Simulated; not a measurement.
# CHOSi+ (quintet): one geometry, many settings

Aim: run CHOSi+ (quintet) at one geometry under a spread of methods and options, and see what each costs and gives.

Method: the settings change from run to run; program: unnamed code, Gaussian basis.

25 further runs of the same task are left out: 13 that didn't finish, 12 set aside as unsound or not needed.

## (1) The system

The geometry is a PBE0/def2-TZVP stationary point (not a proven minimum) of the parent state, kept for this charge and spin.

4 atoms, charge 1, spin multiplicity 5.

Atoms are counted from 1 here; the program's logs count them from 0.

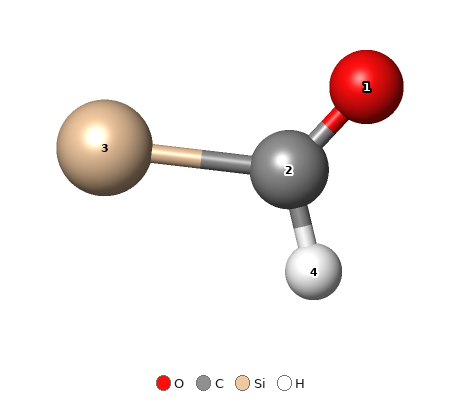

The structure; oxygen red, carbon grey, silicon light orange, hydrogen white; atoms are numbered from 1 in the order of the file.

## (2) MP2 on ROHF/def2-SVP

in.yaml reads:

```yaml
crystal:
  periodic: [false, false, false]
  atoms:
    - {symbol: O, position_ang: [0.000000, -0.313583, 1.598105]}
    - {symbol: C, position_ang: [0.000000, 0.436706, 0.668068]}
    - {symbol: Si, position_ang: [0.000000, -0.063363, -1.223700]}
    - {symbol: H, position_ang: [0.000000, 1.539364, 0.769440]}
basis:
  gaussian: {orbitals: def2-SVP}
total_charge: 1
magnetization: {spin_polarized: false, initial_magnetization: 4}
correlation: {method: mp2, electrons: valence}
accuracy: high
scf: {lower_state_search: off}
```

Launch:

```bash
> dft run in.yaml --threads 1 --pin off --events-out ev --progress --plain --max-ram 2393MiB
```

The program printed:

```text
Functional definition: HF
  name "HF"
  cite "Fock, Z. Phys. 61, 126 (1930) doi:10.1007/BF01340294"
  parent pbe
  exchange = exact_x
  correlation = 0
these checks for a lower state are left out or cut short: stability, starts, cluster_reference, orbital_swaps, neighbouring_geometries, increment
1023 factors; integrals over basis functions are off by at most 3.6e-9 eV
mean field evaluation 1: about -10917.5057 eV, gradient 4.7e1 eV
mean field evaluation 2: about -10917.6330 eV, gradient 4.7e1 eV
mean field evaluation 4: about -10925.9229 eV, gradient 1.2e1 eV
mean field evaluation 8: about -10927.6813 eV, gradient 8.4e-1 eV
mean field evaluation 16: about -10927.7235 eV, gradient 1.4e-4 eV
mean field -10927.72349156 eV, -401.5864312378 hartree, gradient 7.8e-8 eV, S^2 6.000000; 0 other end points of the search recorded, 0 dependent functions left out
7 core orbitals not correlated: weight in the atoms' cores, before any rotation towards them, 1.000 or more for the frozen orbitals, at most 0.000 for the correlated occupied ones
reference -10927.72349156 eV, -401.5864312378 hartree; 9, 5 occupied and 35, 39 virtual orbitals, 1023 factors
second order -8.11279128 eV of doubles, -0.13574221 eV of singles
Total energy: -10935.97202504 eV, -401.8895592522 hartree
Checks for a lower state left out: stability, starts, cluster_reference, orbital_swaps, neighbouring_geometries, increment
```

It took 0.57 s on 1 thread of Arm Neoverse V1, shared host.

## (3) MRCISD+Q(relaxed)(6,8)/STO-3G

Edit in.yaml of step 2 so:

```diff
@@ -8,7 +8,5 @@
 basis:
-  gaussian: {orbitals: def2-SVP}
+  gaussian: {orbitals: STO-3G}
 total_charge: 1
 magnetization: {spin_polarized: false, initial_magnetization: 4}
-correlation: {method: mp2, electrons: valence}
-accuracy: high
-scf: {lower_state_search: off}
+correlation: {method: fic_mrcisd_q_relaxed, electrons: outside_noble_gas, active_space: {window: {electrons: 6, orbitals: 8}, states: [{multiplicity: 5, weights: [1, 0.5]}, {multiplicity: 7, weights: [1]}]}}
```

The command is unchanged.

The program printed, cut to the lines that bear on the results:

```text
Functional definition: HF
  name "HF"
  cite "Fock, Z. Phys. 61, 126 (1930) doi:10.1007/BF01340294"
  parent pbe
[...]
343 factors; integrals over basis functions are off by at most 4.4e-8 eV
[...]
mean field -10803.68398420 eV, -397.0280634194 hartree, gradient 1.9e-6 eV, S^2 6.000000; 11 other end points of the search recorded, 0 dependent functions left out
reference -10803.68398420 eV, -397.0280634194 hartree; 16, 12 occupied and 4, 8 virtual orbitals, 343 factors
state -10804.26489355 eV, -397.0494114442 hartree
state -10802.15994252 eV, -396.9720559206 hartree
contracted CI cycle   1: correlation 0.00000000 eV, 0.0000000000 hartree, residual 1.25e1 eV
contracted CI cycle   2: correlation -2.75828441 eV, -0.1013650823 hartree, residual 3.15e0 eV
contracted CI cycle   3: correlation -3.00524460 eV, -0.1104407019 hartree, residual 1.34e0 eV
[...]
contracted CI cycle   2: correlation -1.89128186 eV, -0.0695033263 hartree, residual 2.32e0 eV
contracted CI cycle   3: correlation -2.00609179 eV, -0.0737225135 hartree, residual 9.12e-1 eV
contracted CI cycle   4: correlation -2.02765036 eV, -0.0745147765 hartree, residual 3.09e-1 eV
contracted CI cycle   5: correlation -2.03048236 eV, -0.0746188505 hartree, residual 1.44e-1 eV
contracted CI cycle   6: correlation -2.03105491 eV, -0.0746398913 hartree, residual 5.68e-2 eV
contracted CI cycle   7: correlation -2.03114338 eV, -0.0746431423 hartree, residual 1.78e-2 eV
contracted CI cycle   8: correlation -2.03115194 eV, -0.0746434571 hartree, residual 5.98e-3 eV
contracted CI cycle   9: correlation -2.03115285 eV, -0.0746434905 hartree, residual 1.92e-3 eV
contracted CI cycle  10: correlation -2.03115295 eV, -0.0746434942 hartree, residual 6.71e-4 eV
state -10797.67676140 eV, -396.8073020533 hartree; corrected -10799.82165200 eV, -396.8861253290 hartree
Total energy: -10803.85832143 eV, -397.0344701944 hartree
```

Wall time 6 s (1 thread of Arm Neoverse V1, shared host).

From the report: 218 determinants; active occupations (of the averaged states) 1.37, 1.19, 1.00, 1.00, 0.91, 0.53, 0.01, 0.00.

## (4) CCSD(T) on UHF/STO-3G

in.yaml reads:

```yaml
crystal:
  periodic: [false, false, false]
  atoms:
    - {symbol: O, position_ang: [0.000000, -0.313583, 1.598105]}
    - {symbol: C, position_ang: [0.000000, 0.436706, 0.668068]}
    - {symbol: Si, position_ang: [0.000000, -0.063363, -1.223700]}
    - {symbol: H, position_ang: [0.000000, 1.539364, 0.769440]}
basis:
  gaussian: {orbitals: STO-3G}
total_charge: 1
magnetization: {spin_polarized: true, initial_magnetization: 4}
correlation: {method: ccsd_t, electrons: outside_noble_gas}
accuracy: high
```

The command is unchanged.

The program printed, cut to the lines that bear on the results:

```text
Functional definition: HF
  name "HF"
  cite "Fock, Z. Phys. 61, 126 (1930) doi:10.1007/BF01340294"
  parent pbe
[...]
350 factors; integrals over basis functions are off by at most 3.0e-8 eV
[...]
mean field -10803.86107721 eV, -397.0345714675 hartree, gradient 1.9e-8 eV, S^2 6.059464; 8 other end points of the search recorded, 0 dependent functions left out
determinant -10803.86107721 eV, -397.0345714675 hartree, with singles and doubles -10807.43031737 eV, -397.1657386239 hartree
determinant -10802.10605582 eV, -396.9700756209 hartree, with singles and doubles -10804.64962698 eV, -397.0635501368 hartree
determinant -10801.74699679 eV, -396.9568804450 hartree, with singles and doubles -10804.36032425 eV, -397.0529184579 hartree
determinant -10801.22558063 eV, -396.9377187545 hartree, with singles and doubles -10803.66572223 eV, -397.0273923044 hartree
7 core orbitals not correlated: weight in the atoms' cores, before any rotation towards them, 1.000 or more for the frozen orbitals, at most 0.000 for the correlated occupied ones
reference -10803.86107721 eV, -397.0345714675 hartree; 9, 5 occupied and 4, 8 virtual orbitals, 350 factors
second order -2.65666317 eV of doubles, -0.00000000 eV of singles
cycle   1  -3.56932865 eV  change   -8.8e-5 eV  update   1.4e-3
[...]
cycle  22  -3.57059926 eV  change  -6.2e-10 eV  update  9.6e-10
perturbative correction -0.08048665 eV, -0.0029578298 hartree
Total energy: -10807.51216312 eV, -397.1687463999 hartree
```

Run time: 1 s. Hardware: 1 thread of Arm Neoverse V1, shared host.

From the report: ⟨S²⟩ of the determinant 6.059 (pure quintet: 6.00); correlation -3.6511 eV; T1 0.036; largest double amplitude 0.13.

## (5) CCSD on ROHF/cc-pVDZ

Edit in.yaml of step 4 so:

```diff
@@ -8,6 +8,7 @@
 basis:
-  gaussian: {orbitals: STO-3G}
+  gaussian: {orbitals: cc-pVDZ}
 total_charge: 1
-magnetization: {spin_polarized: true, initial_magnetization: 4}
-correlation: {method: ccsd_t, electrons: outside_noble_gas}
-accuracy: high
+magnetization: {spin_polarized: false, initial_magnetization: 4}
+hamiltonian: {pseudopotentials: {relativity: none}}
+correlation: {method: ccsd, electrons: all}
+output: {forces: true}
```

The command is unchanged.

The program printed, cut to the lines that bear on the results:

```text
Functional definition: HF
  name "HF"
  cite "Fock, Z. Phys. 61, 126 (1930) doi:10.1007/BF01340294"
  parent pbe
[...]
488 factors; integrals over basis functions are off by at most 1.3e-3 eV
[...]
mean field -10933.03492420 eV, -401.7816227870 hartree, gradient 3.0e-6 eV, S^2 6.000000; 11 other end points of the search recorded, 0 dependent functions left out
[...]
determinant -10933.03492420 eV, -401.7816227870 hartree, with singles and doubles -10942.54725665 eV, -402.1311945570 hartree
determinant -10930.71897460 eV, -401.6965132090 hartree, with singles and doubles -10939.93816070 eV, -402.0353120494 hartree
determinant -10930.55661521 eV, -401.6905466116 hartree, with singles and doubles -10939.88270015 eV, -402.0332739119 hartree
determinant -10929.69774637 eV, -401.6589837639 hartree, with singles and doubles -10938.86818637 eV, -401.9959912179 hartree
reference -10933.03492420 eV, -401.7816227870 hartree; 16, 12 occupied and 35, 39 virtual orbitals, 488 factors
second order -8.41692113 eV of doubles, -0.13773920 eV of singles
cycle   1  -9.51243124 eV  change   -9.9e-5 eV  update   2.0e-3
[...]
cycle  11  -9.51473049 eV  change    5.7e-7 eV  update   8.5e-7
[...]
Total energy: -10942.54965469 eV, -402.1312826833 hartree
Atom 0 at     0.000000    -0.313583     1.598105 Å, force     0.000000    -1.096814     1.737516 eV/Å
Atom 1 at     0.000000     0.436706     0.668068 Å, force    -0.000000     0.519839    -3.423715 eV/Å
Atom 2 at     0.000000    -0.063363    -1.223700 Å, force     0.000000     0.039661     0.995991 eV/Å
Atom 3 at     0.000000     1.539364     0.769440 Å, force    -0.000000     0.537314     0.690207 eV/Å
Dipole moment:    -0.000000     0.316080    -0.281816 e Å
```

Run time: 24 s. Hardware: 1 thread of Arm Neoverse V1, shared host; peak memory 0.27 GiB.

From the report: correlation -9.5147 eV; T1 0.033; largest double amplitude 0.08.

## (6) The runs in one table

| level | correlated | functions | energy (eV) | time |
| --- | --- | --- | --- | --- |
| MP2 on ROHF/def2-SVP | valence | 51 | -10935.9720 | 0.57 s |
| MRCISD+Q(relaxed)(6,8)/STO-3G (mean of several states) | outside noble gas | 20 | -10803.8583 | 6 s |
| CCSD(T) on UHF/STO-3G | outside noble gas | 20 | -10807.5122 | 1 s |
| CCSD on ROHF/cc-pVDZ | all | 51 | -10942.5497 | 24 s |

## (7) What came out

```
quantity                         value
    runs                             4
quickest  MP2 on ROHF/def2-SVP, 0.57 s
 slowest    CCSD on ROHF/cc-pVDZ, 24 s
```

In words: Total energies in different bases, with other cores or another treatment of relativity can't be set against each other. CCSD on ROHF/cc-pVDZ took 42 times as long as MP2 on ROHF/def2-SVP; the jobs differ in more than the method.
